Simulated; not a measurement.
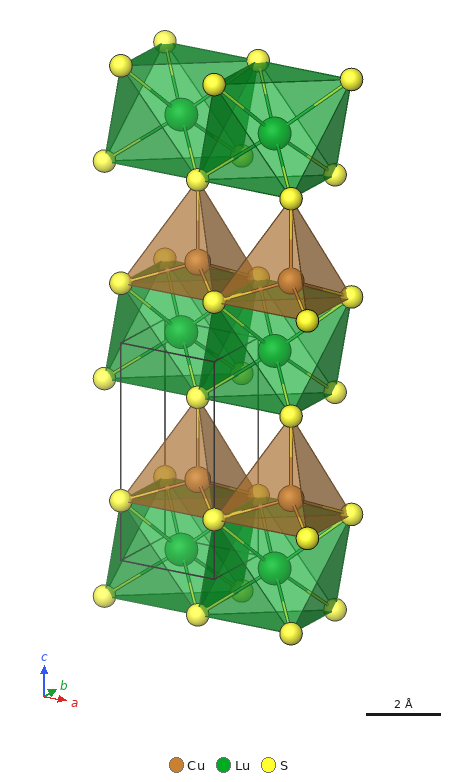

*The structure as given in the input (polyhedral view of the cell of the calculation, repeated 2 × 1 × 2, seen slightly off an axis; polyhedra are completed across the faces of the cell). An atom can appear more than once, as a periodic image.*

# Run report: LuCuS$_{2}$, single-point calculation

LuCuS$_{2}$ (P3m1, 4 atoms in the cell), computed with DFT PBEsol, scalar-relativistic, plane waves, PAW, no spin polarisation.

The structure derives from a Materials Project entry. It belongs to a series of runs on one base structure; here: formal polarisation by the Berry phase.

The input:
```yaml
crystal:
  lattice:
    - [3.7990400277, 0.0, 0.0]
    - [-1.8995200138, 3.290065174, 0.0]
    - [0.0, 0.0, 5.9891535634]
  atoms:
    - { symbol: Cu, position: [0.6666666667, 0.3333333333, 0.3924552688] }
    - { symbol: Lu, position: [0.3333333333, 0.6666666667, 0.0052839853] }
    - { symbol: S, position: [0.6666666667, 0.3333333333, 0.7708222214] }
    - { symbol: S, position: [0.0, 0.0, 0.2744385244] }
basis:
  ecutwfc: 420
  ecutrho_ratio: 4
kpoints:
  mp_grid: { grid: [10, 10, 6] }
hamiltonian:
  xc: pbesol
scf:
  occupations: { method: fixed }
  convergence: { dr2_threshold: 1.0e-11 }
output:
  forces: true
  stress: true
  eigenvalues: true
  polarization: {}
```

Hardware: 4 threads of Arm Neoverse V1, 24 GiB of memory available, shared host.

Launched with:
```bash
dft run input.yaml --threads 4 --pin off --max-ram 9216MiB --backend cpu --events-out ev --progress --plain --runs-dir out
```

What the program printed:
```
Engine: dft, aarch64-unknown-linux-gnu
Pseudopotentials: kind: paw
Pseudopotential: Cu, paw, valence charge 19, recommended cutoff 420 eV (normal), Cu.paw
Pseudopotential: Lu, paw, valence charge 25, recommended cutoff 420 eV (normal), Lu.paw
Pseudopotential: S, paw, valence charge 6, recommended cutoff 420 eV (normal), S.paw
Functional definition: PBEsol
  exchange = pbesol_x
  correlation = pbesol_c
Crystal: 4 atoms, lattice volume = 74.859 Å³
Basis set: ecut = 420 eV, 1461 PW (Γ), exchange–correlation on 54×54×90 points (8 copies of the dense FFT grid, shifted against one another)
Bands: 34, of which v1, the nominal top of the filled ones, is band 28 counted from 1 (27 counted from 0)
Symmetry: 6 space group operations
Space group: P3m1 (ITA 156), of the structure as read, at distance tolerance 4.2e-5 Å
k-points: 72 of 600 (time reversal used)
Non-local potential: Cu, projectors of the file, l = 0: 3, l = 1: 2, l = 2: 3, l = 3: 1
Non-local potential: Lu, projectors of the file, l = 0: 3, l = 1: 2, l = 2: 2, l = 3: 3
Non-local potential: S, projectors of the file, l = 0: 2, l = 1: 2, l = 2: 2
PAW form: soft (Blöchl's): semilocal exchange-correlation on the pseudo side does not see the compensation charge
PAW frozen core: Cu, regenerated for the run's functional, and the local potential with it (the file was generated under x = pbe(κ = 0.804, μ = 0.2195149727645171), c = pbe(β = 0.06672455060314922))
PAW frozen core: Lu, regenerated for the run's functional, and the local potential with it (the file was generated under x = pbe(κ = 0.804, μ = 0.2195149727645171), c = pbe(β = 0.06672455060314922))
PAW frozen core: S, regenerated for the run's functional, and the local potential with it (the file was generated under x = pbe(κ = 0.804, μ = 0.2195149727645171), c = pbe(β = 0.06672455060314922))
PAW one-centre angular grid: Cu, 590 points (default); XC on 64 Gauss nodes
PAW one-centre angular grid: Lu, 590 points (default); XC on 64 Gauss nodes
PAW one-centre angular grid: S, 110 points (default); XC on 64 Gauss nodes
Initial density: superposition of atomic densities (neutral atoms: chi_scale 0, normalization atom), corrected by the library's trained network
Initial wavefunctions: pseudopotential atomic-orbital guess
Functional: x = pbesol(κ = 0.804, μ = 0.12345679012345678), c = pbesol(β = 0.046)
SCF iter   1: F=—  HF=-22975.614059 eV  |F-HF|=—  |Δ(HF+E_count)|=         —  Δρ=1.17e-2  dr2=8.28e-2  ethr=1.77e-3  ⟨swp⟩=5.1  Hψ=10138  notcnv=0  defer=242
preconditioner: auto → Resta (q_TF=auto, 2.599 Å⁻¹)  ε∞=7.4  [insulator: Δε(μ)=1.059 eV  Ē_g=11.473 eV  n_scr=22 (ndim 8)  ℏωp=29.1 eV  f_vac=0.059  ε∞_Penn≈7.4]
SCF iter   2: F=—  HF=-22975.609913 eV  |F-HF|=—  |Δ(HF+E_count)|=   4.15e-3  Δρ=1.04e-2  dr2=5.41e-2  ethr=1.48e-4  ⟨swp⟩=3.1  Hψ=5639  notcnv=0  defer=284
SCF iter   3: F=—  HF=-22975.597613 eV  |F-HF|=—  |Δ(HF+E_count)|=   1.23e-2  Δρ=2.95e-3  dr2=6.44e-3  ethr=9.66e-5  ⟨swp⟩=2.7  Hψ=4434  notcnv=0  defer=282
SCF iter   4: F=—  HF=-22975.596398 eV  |F-HF|=—  |Δ(HF+E_count)|=   1.22e-3  Δρ=6.74e-4  dr2=3.80e-4  ethr=1.15e-5  ⟨swp⟩=3.0  Hψ=5041  notcnv=0  defer=285
SCF iter   5: F=—  HF=-22975.596362 eV  |F-HF|=—  |Δ(HF+E_count)|=   3.57e-5  Δρ=3.48e-4  dr2=1.01e-4  ethr=6.79e-7  ⟨swp⟩=2.4  Hψ=4789  notcnv=0  defer=284
SCF iter   6: F=—  HF=-22975.596373 eV  |F-HF|=—  |Δ(HF+E_count)|=   1.15e-5  Δρ=1.16e-4  dr2=1.56e-5  ethr=1.80e-7  ⟨swp⟩=2.0  Hψ=3970  notcnv=0  defer=211
SCF iter   7: F=—  HF=-22975.596346 eV  |F-HF|=—  |Δ(HF+E_count)|=   2.80e-5  Δρ=9.52e-5  dr2=4.47e-6  ethr=2.79e-8  ⟨swp⟩=2.0  Hψ=4103  notcnv=0  defer=126
SCF iter   8: F=—  HF=-22975.596347 eV  |F-HF|=—  |Δ(HF+E_count)|=   1.56e-6  Δρ=3.31e-5  dr2=1.15e-6  ethr=7.98e-9  ⟨swp⟩=2.0  Hψ=4118  notcnv=0  defer=126
SCF iter   9: F=—  HF=-22975.596347 eV  |F-HF|=—  |Δ(HF+E_count)|=   1.40e-7  Δρ=1.20e-5  dr2=7.11e-8  ethr=2.06e-9  ⟨swp⟩=2.0  Hψ=4044  notcnv=0  defer=126
SCF iter  10: F=—  HF=-22975.596347 eV  |F-HF|=—  |Δ(HF+E_count)|=   1.81e-8  Δρ=3.89e-6  dr2=7.27e-9  ethr=1.27e-10  ⟨swp⟩=2.3  Hψ=4165  notcnv=0  defer=126
SCF iter  11: F=—  HF=-22975.596347 eV  |F-HF|=—  |Δ(HF+E_count)|=  3.49e-10  Δρ=5.99e-7  dr2=2.37e-10  ethr=1.30e-11  ⟨swp⟩=2.3  Hψ=4499  notcnv=0  defer=126
SCF iter  12: F=—  HF=-22975.596347 eV  |F-HF|=—  |Δ(HF+E_count)|=  4.00e-11  Δρ=1.36e-7  dr2=1.32e-11  ethr=1.00e-12  ⟨swp⟩=2.0  Hψ=4319  notcnv=0  defer=126
SCF iter  13: F=-22975.596347 eV  HF=-22975.596347 eV  |F-HF|=7.28e-12  |Δ(HF+E_count)|=  1.09e-11  Δρ=5.94e-8  dr2=2.46e-12  ethr=1.00e-12  ⟨swp⟩=15.0  Hψ=19865  notcnv=0
SCF 1 converged in 13 iterations: F = -22975.596347 eV  dr2 = 2.46e-12
  greatest PAW one-centre occupation: 1.000 electrons in one spin orbital (limit 2), on the Cu atom at site 0 (counted from 0), in its partial waves of l = 0
```

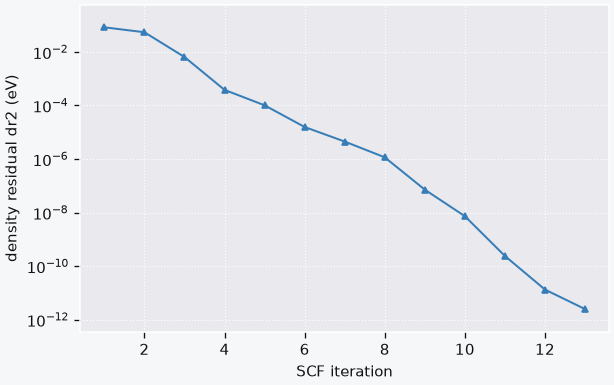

*Convergence of the self-consistent field: density residual dr2 against the SCF iteration.*

The residual falls at every step.

```
NSCF: frozen V_eff on 74 k-points
SCF converged after 13 iterations
Free energy (F): -22975.596347 eV
Harris-Foulkes:  -22975.596347 eV  (|F-HF|=7.28e-12)
Internal energy: -22975.596347 eV  (E = F + TS)
E sigma→0 (E₀):  -22975.596347 eV
Fermi energy:    11.195356 eV
--- Per-component energies (eV) ---
  E_band       = -470.226025
  E_kinetic    = 937.928058
  E_local      = -13074.394833  (includes V_loc(G=0)·N_el)
  E_nonlocal   = 1036.148966
  E_hartree    = 5649.954001
  E_xc         = -500.033364
  E_vxc        = -550.707903  (∫ρ·V_xc dr)
  E_paw        = -10055.107070  (= ΣΔE_a)
  E_vpaw       = -119.108460  (= ΣTr[D̂ρ^β])
  E_aug_tail   = 0.000275  (compensation charges beyond the density's cutoff)
  E_ewald      = -6971.614649
  E_core_change = 1.522268  (= ΣΔE_core)
  E_smearing   = -0.000000  (= −TS)
  E_closure    = 0.000000  (closes the sum)
  Σ components = -22975.596347   (vs F -22975.596347, Δ=0.00e0)
--- Forces (eV/Å), atoms counted from 1 ---
  atom   1  Cu     0.00000000    -0.00000000    -0.00040958
  atom   2  Lu     0.00000000     0.00000000     0.00169088
  atom   3  S     -0.00000000     0.00000000    -0.00124379
  atom   4  S     -0.00000000    -0.00000000    -0.00003622
  max |Σ_I F_I| component: 1.30e-6 eV/Å
--- Stress (GPa, compression-positive) ---
        0.002012       0.000000       0.000000
        0.000000       0.002012       0.000000
       -0.000000       0.000000       0.009004
  P = ⅓ Tr σ = 0.0043 GPa (0.043 kbar)
--- Band table (eV; the first three rows and the last of 72) ---
  k-point 0: bands = ["-100.7284", "-58.2758", "-58.2729", "-58.2729", "-44.6815", "-15.4897", "-15.3410", "-15.3410", "-3.0367", "-1.1907", "5.1764", "6.3048", "6.3048", "6.4410", "6.5340", "6.5542", "6.5542", "6.5976", "6.7427", "6.7427", "7.8428", "8.4590", "8.4590", "9.0464", "9.0464", "11.0071", "11.1954", "11.1954", "12.9935", "13.8019", "13.8019", "13.8669", "15.4236", "15.4236"]
  k-point 1: bands = ["-100.7283", "-58.2758", "-58.2729", "-58.2729", "-44.6815", "-15.4899", "-15.3410", "-15.3410", "-2.9888", "-1.2758", "5.3283", "6.3053", "6.3053", "6.4254", "6.5363", "6.5548", "6.5548", "6.5976", "6.7366", "6.7366", "7.8059", "8.4413", "8.4413", "9.1230", "9.1230", "10.6528", "11.0768", "11.0768", "13.0454", "13.7511", "13.7511", "14.2669", "15.6021", "15.6721"]
  k-point 2: bands = ["-100.7284", "-58.2758", "-58.2729", "-58.2729", "-44.6815", "-15.4904", "-15.3409", "-15.3409", "-2.8784", "-1.4578", "5.6935", "6.3061", "6.3061", "6.3614", "6.5417", "6.5558", "6.5558", "6.5976", "6.7247", "6.7247", "7.6994", "8.4108", "8.4108", "9.2939", "9.2939", "10.1141", "10.8253", "10.8253", "13.0764", "13.6703", "13.6703", "14.9212", "16.1706", "16.2406"]
  k-point 71: bands = ["-100.7284", "-58.2758", "-58.2733", "-58.2732", "-44.6751", "-15.5009", "-15.4596", "-15.4375", "-2.0280", "-0.9716", "5.0585", "5.7907", "6.4985", "6.5067", "6.5227", "6.5375", "6.5618", "6.5649", "6.6018", "6.7930", "7.3083", "7.8811", "8.0877", "8.5045", "8.9339", "9.3807", "9.5939", "9.8295", "13.7304", "14.3943", "15.2067", "16.1249", "16.9570", "17.5869"]
--- Formal polarisation (Berry phase): one branch of a lattice of values; only differences between neighbouring runs are physical ---
  axis  mesh            electronic          ionic      p = total  spread (rad)  least overlap  resolved gap  δp at fixed H ≤   (phases in cycles; p mod 1; gap in eV; gap and δp judge the states as solved, not the mesh's step, its correction or the SCF's stop)
  b1    10×10×6        -0.66666667    25.00000000    24.33333333      0.151806         0.8855        1.7980           4.0e-5
  b2    10×10×6         0.66666667    25.00000000    25.66666667      0.151806         0.8855        1.7980           4.0e-5
  b3    10×10×6         0.48177254    13.86031421    14.34208676      0.224753         0.9177        1.7980           2.3e-5
  quantum along a1:   0.05074930 e/Å² =    81.309342 µC/cm²
  quantum along a2:   0.05074930 e/Å² =    81.309342 µC/cm²
  quantum along a3:   0.08000583 e/Å² =   128.183470 µC/cm²
  P = (  0.58361694,   1.12805468,   1.14745054) e/Å² = (  935.057428,  1807.342853,  1838.418444) µC/cm²  (mod the quanta)
```

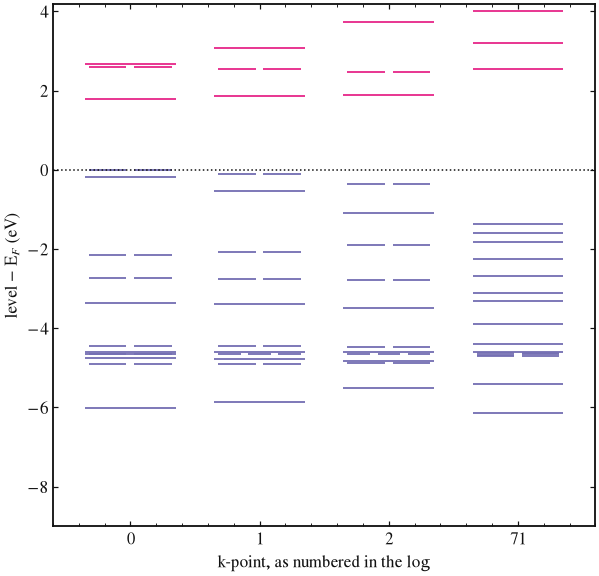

*Kohn–Sham levels near the Fermi level (dotted) at the few k-points that the log prints; levels within 0.02 eV of each other stand side by side.*

Among these points the highest filled and lowest empty levels are 1.80 eV apart; the gap on the full mesh, 1.19 eV, has an edge at a point that isn't printed.

Results in brief:

```json
{"quantity": "outcome", "value": "converged"}
{"quantity": "space group (tolerance 0.01 Å)", "value": "P3m1 (156)"}
{"quantity": "electrons treated", "value": "56"}
{"quantity": "free energy", "value": "−22975.5963 eV"}
{"quantity": "Fermi energy", "value": "11.195 eV"}
{"quantity": "gap on the k-point mesh", "value": "1.19 eV"}
{"quantity": "pressure", "value": "0.00 GPa"}
{"quantity": "largest force (length of the vector)", "value": "0.002 eV/Å"}
{"quantity": "wall time", "value": "19 s (CPU time 73 s)"}
{"quantity": "peak memory", "value": "0.85 GiB"}
```
